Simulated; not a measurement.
Geometry relaxation, with input and output: KSi₅ (part 1 of 3)

- system: KSi₅ (interface cell, 24 atoms in the cell)
- method: DFT PBE, scalar-relativistic, plane waves, PAW, no spin polarisation

The structure derives from a Materials Project entry. It belongs to a series of runs on one base structure; here: film shifted by (0.5, 0.5) in the plane. Figures and captions count atoms from 1; the log counts them from 0 in places.

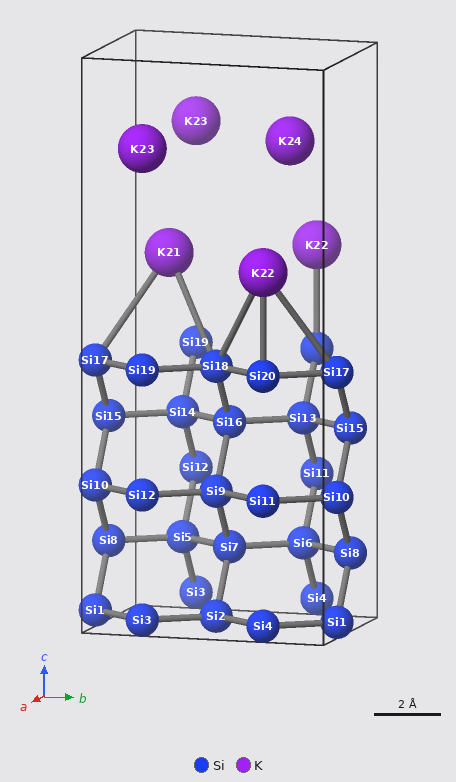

Fig. 1: The input geometry (ball-and-stick view of the cell of the calculation, seen slightly off an axis; atoms are numbered from 1 in the order of the input).

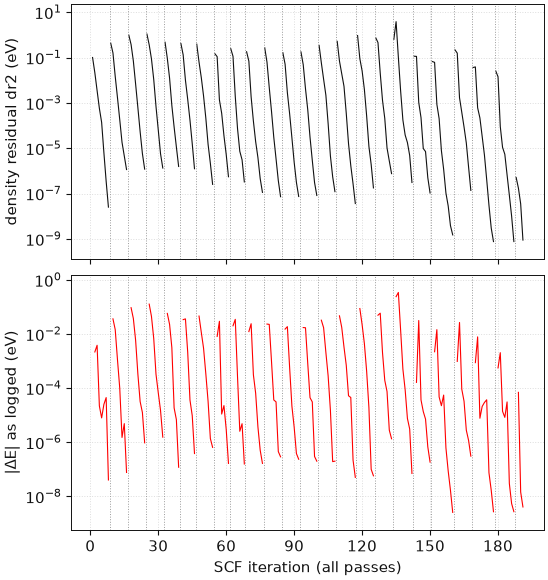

Fig. 2: Convergence of the self-consistent field: density residual dr2 and size of the energy change against the SCF iteration. The dotted lines part the SCF passes of the relaxation: geometry steps, rejected trials and re-solves on a re-selected basis. The 24 passes take 4 to 10 iterations each, 191 in all.

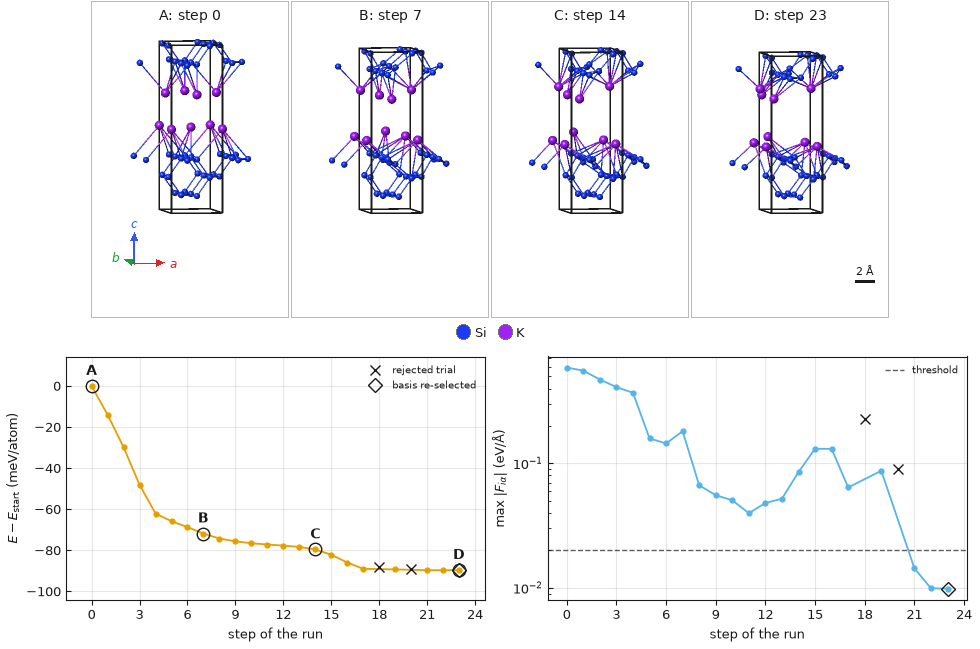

Fig. 3: Frames of the relaxation (ball-and-stick view of the cell of the calculation (origin shifted), with bonded neighbours outside it, seen at an oblique angle) above the curves, on which the letters mark them (the first geometry is step 0 here and step 1 in the log).

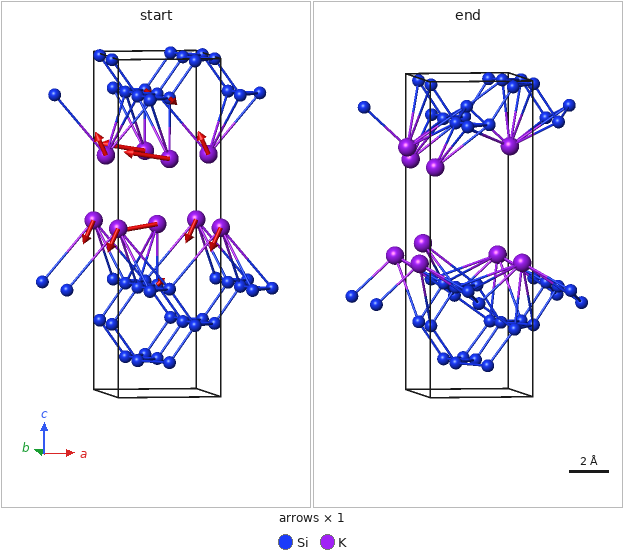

Fig. 4: Before (left) and after (right) the relaxation, at one scale (ball-and-stick view of the cell of the calculation (origin shifted), with bonded neighbours outside it, seen at an oblique angle). The red arrows give the displacements (without the part carried along by the change of the cell), at true length. Over 22 geometry steps the energy falls by 89.7 meV per atom. The largest force component goes from 0.59 to 0.0099 eV/Å. Pressure: −0.94 GPa at the start and 0.24 GPa at the end. The line search rejected the trial steps at points 18, 20 (counted from 0) and went back. The largest moves relative to the cell, 2.50 Å, are those of K22 and K23. Largest moves by element: K 2.50 Å, Si 0.56 Å. Cell: a stays at 5.470 Å, b stays at 7.736 Å, c 17.802 → 16.631 Å (−6.6 %). Volume −6.6 %. Among the contacts that change: Si20–K22 6.342 → 3.410 Å, Si14–K21 5.323 → 3.517 Å, Si17–K21 5.557 → 4.017 Å, Si15–K21 5.496 → 4.018 Å. New bonds form: Si14–K21 (5.32 → 3.52 Å), Si19–K21 (4.22 → 3.13 Å), Si20–K22 (6.34 → 3.41 Å), Si3–K23 (6.34 → 3.41 Å). Among the angles that change: Si4–Si1–K23 101.4° → 153.6°, Si8–Si1–K23 148.7° → 109.9°, Si1–K24–Si4 67.0° → 102.8°. A last SCF at the same geometry on a re-selected plane-wave basis shifts the energy by +0.1 meV per atom. (Atoms are counted from 1 in the order of the input.)

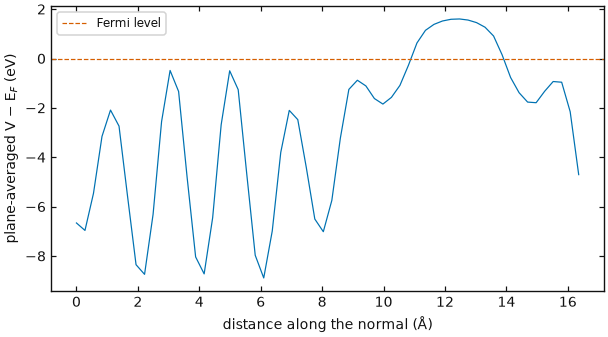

Fig. 5: Plane average of the electrostatic potential energy of an electron across the cell, from the Fermi level.

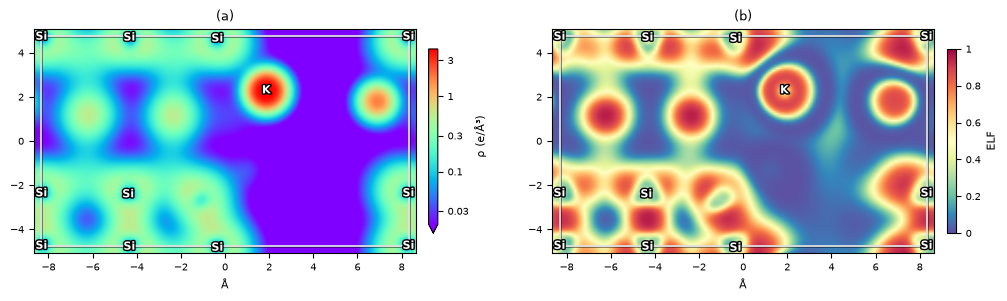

Fig. 6: (a) valence electron density; (b) electron localisation function on the (11̄0) plane of the calculation cell. Atoms in the plane: Si and K. K–Si (3.24 Å): ρ is about 0.1 e/Å³ halfway; the ELF peaks at about 0.90 in the valence shell of Si, 1.0 Å from its nucleus, and drops to about 0.05 between the two atoms (no shared pair; the contact is polar). Away from the nuclei the density in this plane falls to 0.002 e/Å³ at its lowest. The strong features right at K lie inside the PAW spheres (semicore, d or f shells) and say nothing about bonding. The fields are those of the smooth PAW valence density.

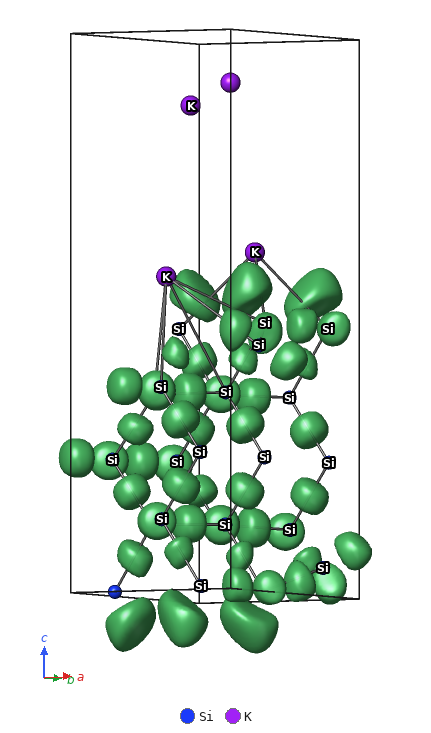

Fig. 7: Isosurface of the ELF at 0.85 (green), seen at an oblique angle. Only the valence region is drawn (cores and ρ < 0.01 e/Å³ removed). Sticks mark near contacts. The outline is the calculation cell. Values along the shortest contacts: Si–Si (2.31 Å): the ELF peaks at about 0.90 between the atoms (a covalent bond). K–Si (3.13 Å): the ELF peaks at about 0.65 in the valence shell of Si, 1.0 Å from its nucleus, and drops to about 0.05 between the two atoms (a polar contact without a shared pair, in a metal).

The input and output of the run follow.

Input file
```yaml
crystal:
  lattice:
    - [5.4700937543, 0.0, 0.0]
    - [0.0, 7.7358807747, 0.0]
    - [0.0, 0.0, 17.8024036775]
  atoms:
    - { symbol: Si, position: [-0.25, 1.0, 0.0280860949] }
    - { symbol: Si, position: [-0.25, 0.5, 0.0280860949] }
    - { symbol: Si, position: [0.0, 0.25, 0.0280860949] }
    - { symbol: Si, position: [0.0, 0.75, 0.0280860949] }
    - { symbol: Si, position: [-0.75, 1.25, 0.1367214359] }
    - { symbol: Si, position: [-0.75, 0.75, 0.1367214359] }
    - { symbol: Si, position: [-0.5, 0.5, 0.1367214359] }
    - { symbol: Si, position: [-0.5, 1.0, 0.1367214359] }
    - { symbol: Si, position: [-1.25, 1.5, 0.2453567769] }
    - { symbol: Si, position: [-1.25, 1.0, 0.2453567769] }
    - { symbol: Si, position: [-1.0, 0.75, 0.2453567769] }
    - { symbol: Si, position: [-1.0, 1.25, 0.2453567769] }
    - { symbol: Si, position: [-1.75, 1.75, 0.3539921179] }
    - { symbol: Si, position: [-1.75, 1.25, 0.3539921179] }
    - { symbol: Si, position: [-1.5, 1.0, 0.3539921179] }
    - { symbol: Si, position: [-1.5, 1.5, 0.3539921179] }
    - { symbol: Si, position: [-2.25, 2.0, 0.4626274589] }
    - { symbol: Si, position: [-2.25, 1.5, 0.4626274589] }
    - { symbol: Si, position: [-2.0, 1.25, 0.4626274589] }
    - { symbol: Si, position: [-2.0, 1.75, 0.4626274589] }
    - { symbol: K, position: [-1.5, 2.25, 0.6429401884] }
    - { symbol: K, position: [-1.0, 2.75, 0.6429401884] }
    - { symbol: K, position: [-2.0002855606, 2.25, 0.8477733654] }
    - { symbol: K, position: [-1.5002855606, 2.75, 0.8477733654] }
basis:
  ecutwfc: 420
kpoints:
  mp_grid: { grid: [7, 5, 2] }
hamiltonian:
  xc: pbe
scf:
  occupations: { method: gaussian, width: 0.1 }
output:
  forces: true
  stress: true
  eigenvalues: true
  populations: true
  write_density: true
  write_potential: true
  elf: true
  volumetric_format: npy
relax:
  adjacent_minimum: "off"
  f_tol: 0.02
  max_steps: 70
  cell: { fix: [a, b, gamma, alpha, beta], stress_tol: 0.15 }
```

Launched with:
```bash
dft run input.yaml --threads 4 --pin off --max-ram 8192MiB --backend cpu --events-out ev --progress --plain --runs-dir out
```

What the program printed
```
Engine: dft, x86_64-unknown-linux-gnu
Pseudopotentials: kind: paw
Pseudopotential: Si, paw, valence charge 4, recommended cutoff 420 eV (normal), Si.paw
Pseudopotential: K, paw, valence charge 9, recommended cutoff 420 eV (normal), K.paw
Functional definition: PBE
  parameter kappa = 0.804
  parameter beta = 0.06672455060314922
  exchange = pbe_x(kappa = kappa, mu = beta*pi^2/3)
  correlation = pbe_c(beta = beta)
Crystal: 24 atoms, lattice volume = 753.326 Å³
Basis set: ecut = 420 eV, 14725 PW (Γ), exchange–correlation on 80×108×240 points (8 copies of the dense FFT grid, shifted against one another)
Bands: 82, of which v1, the nominal top of the filled ones, is band 58 counted from 1 (57 counted from 0)
Symmetry: 2 space group operations
Space group: Pm (ITA 6), of the structure as read, at distance tolerance 9.1e-5 Å
k-points: 24 of 70 (time reversal used)
Non-local potential: Si, projectors of the file, l = 0: 2, l = 1: 2, l = 2: 2
Non-local potential: K, projectors of the file, l = 0: 3, l = 1: 2, l = 2: 2
PAW form: soft (Blöchl's): semilocal exchange-correlation on the pseudo side does not see the compensation charge
PAW one-centre angular grid: Si, 110 points (default); XC on 64 Gauss nodes
PAW one-centre angular grid: K, 110 points (default); XC on 64 Gauss nodes
Initial density: superposition of atomic densities (neutral atoms: chi_scale 0, normalization atom), corrected by the library's trained network
Initial wavefunctions: pseudopotential atomic-orbital guess
Functional: x = pbe(κ = 0.804, μ = 0.2195149727645171), c = pbe(β = 0.06672455060314922)
SCF iter   1: F=—  HF=-18861.359811 eV  |F-HF|=—  |Δ(HF+E_count)|=         —  Δρ=2.90e-3  dr2=1.01e-1  ethr=1.77e-3  ⟨swp⟩=13.6  Hψ=13466  notcnv=0  defer=20
preconditioner: auto → LDOS  [metal: Δε(μ)=0.011 eV  Ē_g=6.787 eV  σ=0.100 eV  W_gap=0.06  n_scr=104 (ndim 8)  ℏωp=12.4 eV  f_vac=0.019  D(μ)=16.37/eV (n_scr^D=92)  β→1.0]
SCF iter   2: F=—  HF=-18861.357644 eV  |F-HF|=—  |Δ(HF+E_count)|=   2.17e-3  Δρ=1.19e-3  dr2=2.15e-2  ethr=8.75e-5  ⟨swp⟩=2.1  Hψ=3276  notcnv=0  defer=46
SCF iter   3: F=—  HF=-18861.353816 eV  |F-HF|=—  |Δ(HF+E_count)|=   3.83e-3  Δρ=4.29e-4  dr2=3.49e-3  ethr=1.85e-5  ⟨swp⟩=2.0  Hψ=2606  notcnv=0  defer=46
SCF iter   4: F=—  HF=-18861.353838 eV  |F-HF|=—  |Δ(HF+E_count)|=   2.20e-5  Δρ=1.77e-4  dr2=5.80e-4  ethr=3.01e-6  ⟨swp⟩=2.0  Hψ=2908  notcnv=0  defer=46
SCF iter   5: F=—  HF=-18861.353830 eV  |F-HF|=—  |Δ(HF+E_count)|=   7.93e-6  Δρ=9.78e-5  dr2=1.39e-4  ethr=5.00e-7  ⟨swp⟩=2.0  Hψ=2912  notcnv=0  defer=46
SCF iter   6: F=—  HF=-18861.353805 eV  |F-HF|=—  |Δ(HF+E_count)|=   2.51e-5  Δρ=1.71e-5  dr2=6.36e-6  ethr=1.20e-7  ⟨swp⟩=2.0  Hψ=2902  notcnv=0  defer=46
SCF iter   7: F=—  HF=-18861.353761 eV  |F-HF|=—  |Δ(HF+E_count)|=   4.47e-5  Δρ=4.72e-6  dr2=3.46e-7  ethr=5.48e-9  ⟨swp⟩=2.9  Hψ=3332  notcnv=0  defer=56
SCF iter   8: F=-18861.353761 eV  HF=-18861.353761 eV  |F-HF|=2.91e-9  |Δ(HF+E_count)|=   4.03e-8  Δρ=1.46e-6  dr2=2.53e-8  ethr=8.62e-11  ⟨swp⟩=20.2  Hψ=16826  notcnv=0
SCF 1 converged in 8 iterations: F = -18861.353761 eV  dr2 = 2.53e-8
  greatest PAW one-centre occupation: 0.988 electrons in one spin orbital (limit 2), on the K atom at site 21 (counted from 0), in its partial waves of l = 0
relax step   1: F+E_penalty+E_count = -18861.35376055 eV  Δ(F+E_penalty+E_count) = +0.000e0 eV  max|allowed force component| = 5.896e-1 eV/Å  Δτ_max = 0.0000 Å  P = -0.942 GPa  Ω = 753.326 Å³  fix = [a, b, alpha, beta, gamma]  reactions: a -0.767, b -0.757 GPa; beta -0.000 GPa/rad  (8 SCF iters, dr2 threshold 1.00e-7 eV, accepted)
Crystal: 24 atoms, lattice volume = 744.876 Å³
Basis set: ecut = 420 eV, 14557 PW (Γ), exchange–correlation on 80×108×240 points (8 copies of the dense FFT grid, shifted against one another)
Initial density: handed on by an earlier stage of this run
Initial wavefunctions: those handed on with the density
iter 1 solved again at ethr=4.37e-4 eV; its pass at ethr=3.10e-3 eV (dr2=5.07e-1 eV) is discarded
SCF iter   1: F=—  HF=-18861.742334 eV  |F-HF|=—  |Δ(HF+E_count)|=         —  Δρ=3.10e-3  dr2=4.37e-1  ethr=4.37e-4  ⟨swp⟩=2.3  Hψ=10196  notcnv=0
preconditioner: auto → Kerker (q_TF=auto, 2.001 Å⁻¹)  [metal: Δε(μ)=0.013 eV  Ē_g=6.877 eV  σ=0.100 eV  W_gap=0.07  n_scr=96 (ndim 8)  ℏωp=12.5 eV  f_vac=0.006  D(μ)=14.00/eV (n_scr^D=84)]
SCF iter   2: F=—  HF=-18861.705996 eV  |F-HF|=—  |Δ(HF+E_count)|=   3.63e-2  Δρ=1.49e-3  dr2=1.61e-1  ethr=3.76e-4  ⟨swp⟩=1.0  Hψ=1968  notcnv=0
SCF iter   3: F=—  HF=-18861.691460 eV  |F-HF|=—  |Δ(HF+E_count)|=   1.45e-2  Δρ=3.81e-4  dr2=1.48e-2  ethr=1.38e-4  ⟨swp⟩=1.0  Hψ=1968  notcnv=0
SCF iter   4: F=—  HF=-18861.690350 eV  |F-HF|=—  |Δ(HF+E_count)|=   1.11e-3  Δρ=1.91e-4  dr2=1.69e-3  ethr=1.28e-5  ⟨swp⟩=1.0  Hψ=1968  notcnv=0
SCF iter   5: F=—  HF=-18861.690251 eV  |F-HF|=—  |Δ(HF+E_count)|=   9.91e-5  Δρ=7.55e-5  dr2=1.81e-4  ethr=1.46e-6  ⟨swp⟩=1.5  Hψ=2045  notcnv=0
SCF iter   6: F=—  HF=-18861.690249 eV  |F-HF|=—  |Δ(HF+E_count)|=   1.50e-6  Δρ=2.78e-5  dr2=1.83e-5  ethr=1.56e-7  ⟨swp⟩=2.3  Hψ=2742  notcnv=0  defer=2
SCF iter   7: F=—  HF=-18861.690254 eV  |F-HF|=—  |Δ(HF+E_count)|=   4.87e-6  Δρ=1.16e-5  dr2=4.55e-6  ethr=1.58e-8  ⟨swp⟩=2.2  Hψ=2848  notcnv=0  defer=2
SCF iter   8: F=-18861.690254 eV  HF=-18861.690254 eV  |F-HF|=4.26e-7  |Δ(HF+E_count)|=   7.64e-8  Δρ=6.19e-6  dr2=1.15e-6  ethr=2.07e-9  ⟨swp⟩=17.8  Hψ=16690  notcnv=0
SCF 2 converged in 8 iterations: F = -18861.690254 eV  dr2 = 1.15e-6
relax step   2: F+E_penalty+E_count = -18861.69025402 eV  Δ(F+E_penalty+E_count) = -3.365e-1 eV  max|allowed force component| = 5.570e-1 eV/Å  Δτ_max = 0.1537 Å  P = -0.351 GPa  Ω = 744.876 Å³  energy of the carried Pulay correction = +6.170e-4 eV  fix = [a, b, alpha, beta, gamma]  reactions: a +0.152, b -0.191 GPa; beta -0.000 GPa/rad  (8 SCF iters, dr2 threshold 2.40e-6 eV, accepted)
[... from here on the SCF iterations and repeated set-up lines of each step are left out, up to the last step ...]
SCF 3 converged in 8 iterations: F = -18862.069284 eV  dr2 = 1.20e-6
```

The PBE cell relaxation behind this (24 atoms in its input) needed 19 min (wall time) on 4 threads of Intel Xeon Platinum 8259CL (Skylake/Cascade Lake), with a peak memory of 2.5 GiB. The host was shared, and the program was a development build.
